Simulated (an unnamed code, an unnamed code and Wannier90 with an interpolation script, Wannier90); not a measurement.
**G0W0 band structure of BaTiO3 (Barioperovskite)**

Aim: the G0W0 bands of BaTiO3 (Barioperovskite) along the symmetry lines, with the gap off the mesh.

Calculated with the unnamed code; LDA, Wannier functions and G0W0, plane waves, PAW.

### 1. Set-up

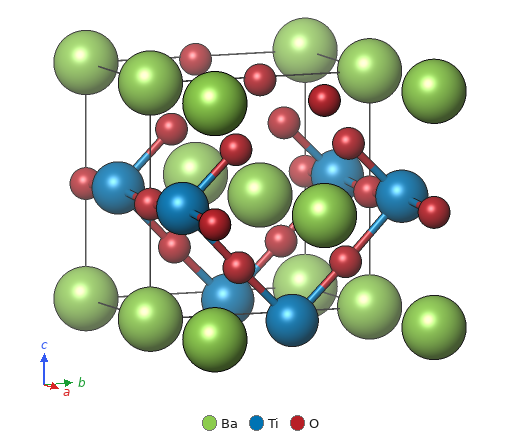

Start, viewed slightly off an axis; barium green, titanium blue, oxygen red. 2×1×1 cells are drawn. This picture shows the conventional cell, with its axes. Some periodic images of atoms are drawn too.

The cell and positions come from the Crystallography Open Database and are kept as given unless a step says otherwise. Spin-orbit coupling is left out unless a step names it. The default PAW set here is soft_2. Its files were made with PBE.

### 2. LDA bands

The cheap functional maps the bands first; the places of the edges decide which points the dearer methods must see.

This step: DFT, LDA, plane waves, PAW.

input.yaml reads:

```yaml
crystal:
  lattice:
    - [3.9855, 0.0, 0.0]
    - [0.0, 2.8369, 2.84515]
    - [0.0, -2.8369, 2.84515]
  atoms:
    - { symbol: Ba, position: [0.0, 0.0, 0.0] }
    - { symbol: Ti, position: [0.5, 0.5124, 0.5124] }
    - { symbol: O, position: [0.0, 0.4874, 0.4874] }
    - { symbol: O, position: [0.5, 0.50524, 0.99184] }
    - { symbol: O, position: [0.5, 0.99184, 0.50524] }
kpoints:
  mp_grid: { grid: [4, 4, 4] }
  band_path:
    path:
      - [[0.0, 0.0, 0.0], [0.0, 0.5, 0.5], [0.0, 0.50144773, 0.49855227]]
      - [[0.0, 0.49855227, -0.49855227], [0.0, 0.0, 0.0], [0.5, 0.0, 0.0], [0.5, 0.49855227, -0.49855227]]
      - [[0.5, 0.50144773, 0.49855227], [0.5, 0.5, 0.5], [0.0, 0.5, 0.5]]
      - [[0.0, 0.0, 0.0], [0.0, 0.5, 0.0], [0.5, 0.5, 0.0], [0.5, 0.0, 0.0], [0.5, 0.5, 0.5]]
    npoints: 10
hamiltonian:
  xc: lda
scf:
  occupations: { method: fermi_dirac, width: 0.02 }
  n_extra_bands: 34
output:
  eigenvalues: true
  fatbands: true
  write_density: true
  write_potential: true
  elf: true
  volumetric_format: npy
```

The run is started by

```console
$ dft run input.yaml --threads 8 --pin off --max-ram 18432MiB --backend cpu --events-out ev --progress --plain --runs-dir out
```

Numbers of over 12 decimals in the logs are rounded to 6 here.

The log of the run:

```text
scf.n_extra_bands = 34 over 20 filled bands (N_el = 40.0): the run solves 54 bands
Engine: dft, aarch64-unknown-linux-gnu
Pseudopotentials: kind: paw
Pseudopotential: Ba, paw, valence charge 10, recommended cutoff 420 eV (normal), Ba.paw
Pseudopotential: Ti, paw, valence charge 12, recommended cutoff 420 eV (normal), Ti.paw
Pseudopotential: O, paw, valence charge 6, recommended cutoff 420 eV (normal), O.paw
Functional definition: SPW92
  exchange = slater_x
  correlation = pw_c
Crystal: 5 atoms, lattice volume = 64.337 Å³
Basis set: ecut = 420 eV, 1249 PW (Γ)
Bands: 54, of which v1, the nominal top of the filled ones, is band 20 counted from 1 (19 counted from 0)
Symmetry: 4 space group operations
Space group: Amm2 (ITA 38), of the structure as read, at distance tolerance 4.0e-5 Å
k-points: 21 of 64 (time reversal used)
Non-local potential: Ba, projectors of the file, l = 0: 3, l = 1: 2, l = 2: 2, l = 3: 2
Non-local potential: Ti, projectors of the file, l = 0: 3, l = 1: 2, l = 2: 3, l = 3: 1
Non-local potential: O, projectors of the file, l = 0: 2, l = 1: 2, l = 2: 1
PAW form: soft (Blöchl's): semilocal exchange-correlation on the pseudo side does not see the compensation charge
PAW frozen core: Ba, regenerated for the run's functional, and the local potential with it (the file was generated under x = pbe(κ = 0.804, μ = 0.219515), c = pbe(β = 0.066725))
PAW frozen core: Ti, regenerated for the run's functional, and the local potential with it (the file was generated under x = pbe(κ = 0.804, μ = 0.219515), c = pbe(β = 0.066725))
PAW frozen core: O, regenerated for the run's functional, and the local potential with it (the file was generated under x = pbe(κ = 0.804, μ = 0.219515), c = pbe(β = 0.066725))
PAW one-centre angular grid: Ba, 194 points (default); XC on 64 Gauss nodes
PAW one-centre angular grid: Ti, 590 points (default); XC on 64 Gauss nodes
PAW one-centre angular grid: O, 110 points (default); XC on 64 Gauss nodes
Initial density: superposition of atomic densities (neutral atoms: chi_scale 0, normalization atom), corrected by the library's trained network
Initial wavefunctions: pseudopotential atomic-orbital guess
Functional: x = slater, c = lda
SCF iter   1: F=—  HF=-9904.434075 eV  |F-HF|=—  |Δ(HF+E_count)|=         —  Δρ=1.87e-2  dr2=2.20e-1  ethr=1.77e-3  ⟨swp⟩=6.2  Hψ=5973  notcnv=0  defer=387
preconditioner: auto → Resta (q_TF=auto, 2.521 Å⁻¹)  ε∞=2.5  [insulator: Δε(μ)=1.571 eV  Ē_g=21.736 eV  σ=0.020 eV  W_gap=1.00  n_scr=18 (ndim 8)  ℏωp=26.2 eV  f_vac=0.000  D(μ)=0.00/eV (n_scr^D=0)  ε∞_Penn≈2.5]
SCF iter   2: F=—  HF=-9904.399082 eV  |F-HF|=—  |Δ(HF+E_count)|=   3.50e-2  Δρ=8.80e-3  dr2=5.55e-2  ethr=5.50e-4  ⟨swp⟩=2.0  Hψ=1435  notcnv=0  defer=537
SCF iter   3: F=—  HF=-9904.388903 eV  |F-HF|=—  |Δ(HF+E_count)|=   1.02e-2  Δρ=1.12e-3  dr2=8.97e-4  ethr=1.39e-4  ⟨swp⟩=2.0  Hψ=866  notcnv=0  defer=577
SCF iter   4: F=—  HF=-9904.388733 eV  |F-HF|=—  |Δ(HF+E_count)|=   1.70e-4  Δρ=1.24e-4  dr2=5.19e-6  ethr=2.24e-6  ⟨swp⟩=2.1  Hψ=860  notcnv=0  defer=580
SCF iter   5: F=—  HF=-9904.388729 eV  |F-HF|=—  |Δ(HF+E_count)|=   3.67e-6  Δρ=2.42e-5  dr2=2.53e-7  ethr=1.30e-8  ⟨swp⟩=2.0  Hψ=930  notcnv=0  defer=580
SCF iter   6: F=-9904.388729 eV  HF=-9904.388729 eV  |F-HF|=8.82e-9  |Δ(HF+E_count)|=   3.56e-8  Δρ=5.22e-6  dr2=1.20e-8  ethr=2.50e-10  ⟨swp⟩=12.6  Hψ=7014  notcnv=0
SCF 1 converged in 6 iterations: F = -9904.388729 eV  dr2 = 1.20e-8
[...]
NSCF: frozen V_eff on 114 k-points
SCF converged after 6 iterations
Free energy (F): -9904.388729 eV
Harris-Foulkes:  -9904.388729 eV  (|F-HF|=8.82e-9)
Internal energy: -9904.388729 eV  (E = F + TS)
E sigma→0 (E₀):  -9904.388729 eV
Fermi energy:    10.794609 eV
--- Per-component energies (eV) ---
  E_band       = -151.895678
  E_kinetic    = 964.492521
  E_local      = -2107.400791  (includes V_loc(G=0)·N_el)
  E_nonlocal   = 215.979830
  E_hartree    = 816.189128
  E_xc         = -484.721234
  E_vxc        = -541.942394  (∫ρ·V_xc dr)
  E_paw        = -6494.578002  (= ΣΔE_a)
  E_vpaw       = -315.410816  (= ΣTr[D̂ρ^β])
  E_aug_tail   = 0.007516  (compensation charges beyond the density's cutoff)
  E_ewald      = -2815.256928
  E_core_change = 0.899230  (= ΣΔE_core)
  E_smearing   = -0.000000  (= −TS)
  E_closure    = -0.000000  (closes the sum)
  Σ components = -9904.388729   (vs F -9904.388729, Δ=0.00e0)
--- Band table (eV; the first three rows and the last of 21) ---
  k-point 0: bands = [... 16 lower, 8.7484, 9.5552, 9.6661, 9.7125, 11.6928, 11.7568, 11.9208, 13.9749, ... 30 higher]
  k-point 1: bands = [... 16 lower, 8.4230, 8.6557, 9.2959, 9.4019, 11.8545, 12.6420, 12.6974, 14.0093, ... 30 higher]
  k-point 2: bands = [... 16 lower, 8.0266, 8.1945, 9.0852, 9.1676, 11.9200, 13.4133, 13.4412, 14.0061, ... 30 higher]
  k-point 20: bands = [... 16 lower, 7.5383, 9.8287, 9.8648, 9.8753, 14.0511, 14.0928, 14.1035, 16.5350, ... 30 higher]
```

Run time: 7.4 s. Hardware: 8 threads of Arm Neoverse V1, shared host; peak memory 0.61 GiB.

This step gave:

```yaml
filled_bands: 20
gap: 1.818 eV
valence_top_at: A_0
conduction_bottom_at: Γ
least_direct_gap: 1.980 eV
```

The gap is indirect, with the least direct gap 0.16 eV higher.

The electronic bands at the labelled points (eV, zero at the top of the highest nominally filled band):

| point | band 17 | band 18 | band 19 | band 20 | band 21 | band 22 | band 23 | band 24 |
| --- | --- | --- | --- | --- | --- | --- | --- | --- |
| Γ | -1.13 | -0.32 | -0.21 | -0.16 | 1.82 | 1.88 | 2.05 | 4.10 |
| Y | -1.65 | -0.88 | -0.84 | -0.10 | 3.55 | 3.61 | 3.96 | 4.97 |
| C0 | -1.65 | -0.88 | -0.84 | -0.10 | 3.55 | 3.61 | 3.96 | 4.97 |
| jump to Σ0 | -1.65 | -0.88 | -0.84 | -0.10 | 3.55 | 3.61 | 3.96 | 4.97 |
| Γ | -1.13 | -0.32 | -0.21 | -0.16 | 1.82 | 1.88 | 2.05 | 4.10 |
| Z | -1.82 | -1.74 | -0.79 | -0.74 | 1.99 | 3.51 | 3.59 | 4.08 |
| A0 | -2.34 | -0.05 | -0.01 | 0.00 | 4.18 | 4.22 | 4.23 | 6.66 |
| jump to E0 | -2.34 | -0.05 | -0.01 | 0.00 | 4.18 | 4.22 | 4.23 | 6.66 |
| T | -2.34 | -0.05 | -0.01 | 0.00 | 4.18 | 4.22 | 4.23 | 6.66 |
| Y | -1.65 | -0.88 | -0.84 | -0.10 | 3.55 | 3.61 | 3.96 | 4.97 |
| jump to Γ | -1.13 | -0.32 | -0.21 | -0.16 | 1.82 | 1.88 | 2.05 | 4.10 |
| S | -1.85 | -1.68 | -0.79 | -0.71 | 2.04 | 3.54 | 3.57 | 4.13 |
| R | -1.70 | -0.85 | -0.84 | -0.05 | 3.57 | 3.58 | 3.97 | 4.83 |
| Z | -1.82 | -1.74 | -0.79 | -0.74 | 1.99 | 3.51 | 3.59 | 4.08 |
| T | -2.34 | -0.05 | -0.01 | 0.00 | 4.18 | 4.22 | 4.23 | 6.66 |

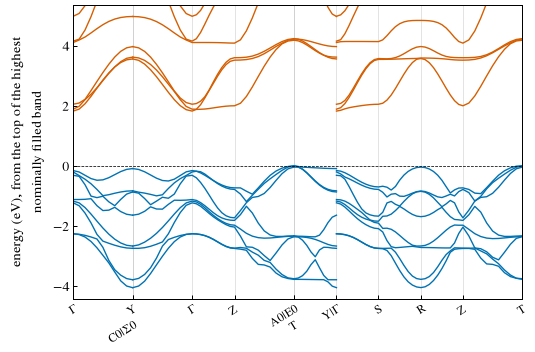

Electronic bands along the path; lines of filled and empty bands in two colours.

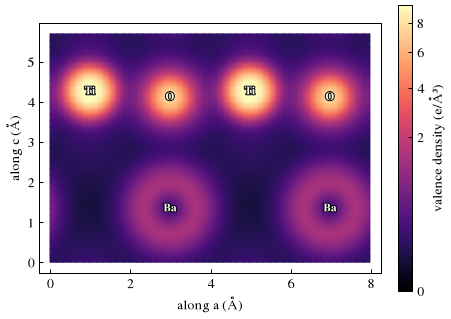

Valence density in the ac plane of the conventional cell at fractional y = 0.000, with atoms of Ba and Ti and O within 0.2 Å of it. It is the smooth field of the valence electrons, not physical close to the nuclei. The map starts off the cell's origin, so that atoms lie inside it. The colour scale is stretched toward low values.

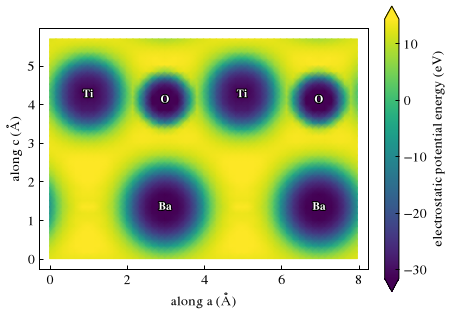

Electrostatic potential energy in the ac plane of the conventional cell at fractional y = 0.000, with atoms of Ba and Ti and O within 0.2 Å of it. With pseudopotentials it is smooth inside the atoms' cores, unlike the true potential. The map starts off the cell's origin, so that atoms lie inside it.

### 3. Overlaps and projections on 8×8×8

This step: overlaps and projections of LDA states for Wannier90, plane waves, PAW.

input.yaml, the sections that differ from step 2:

```yaml
kpoints:
  mp_grid: { grid: [4, 4, 4] }
scf:
  occupations: { method: fixed }
  n_extra_bands: 34
output:
  wannier:
    kmesh: [8, 8, 8]
    projections: [{ species: O, l: p, shell: 2 }, { species: Ti, l: d, shell: 3 }]
    minimise: false
    seedname: w
    disentanglement: { window: [5.25, 18.61], frozen_window: [5.25, 13.99] }
# crystal, hamiltonian: as in step 2
```

The log of the run:

```text
[...]
Crystal: 5 atoms, lattice volume = 64.337 Å³
Basis set: ecut = 420 eV, 1249 PW (Γ)
Bands: 54, of which v1, the nominal top of the filled ones, is band 20 counted from 1 (19 counted from 0)
Symmetry: 4 space group operations
[...]
k-points: 21 of 64 (time reversal used)
[...]
--- Band table (eV; the first three rows and the last of 21) ---
  k-point 0: bands = [... 16 lower, 8.7484, 9.5552, 9.6661, 9.7125, 11.6928, 11.7568, 11.9207, 13.9748, ... 30 higher]
  k-point 1: bands = [... 16 lower, 8.4230, 8.6557, 9.2959, 9.4019, 11.8544, 12.6419, 12.6973, 14.0092, ... 30 higher]
  k-point 2: bands = [... 16 lower, 8.0266, 8.1945, 9.0852, 9.1676, 11.9199, 13.4132, 13.4411, 14.0060, ... 30 higher]
  k-point 20: bands = [... 16 lower, 7.5383, 9.8287, 9.8648, 9.8753, 14.0510, 14.0927, 14.1034, 16.5350, ... 30 higher]
[key lines of the parts left out:]
SCF converged after 8 iterations
Free energy (F): -9904.388729 eV
Fermi energy:    9.875317 eV
```

The job ended after 9.6 s (8 threads; peak memory 1 GiB).

[end of part 1 of 3]

[Paths, hosts, dates, memory and timing lines, banners, echoed tables and standing remarks are left out of the program output.]

[Logs are printed without paths, hosts, clocks, repeated set-up lines and the standing remarks that a program may print on its own settings, such as how far it seeks lower states.]

[Runs of the session that timed out or met a known fault of the program may be left out.]

[Hosts, paths, dates, database ids (printed as entryN), source tags and the programs' standing remarks are cut or masked in the printed files.]
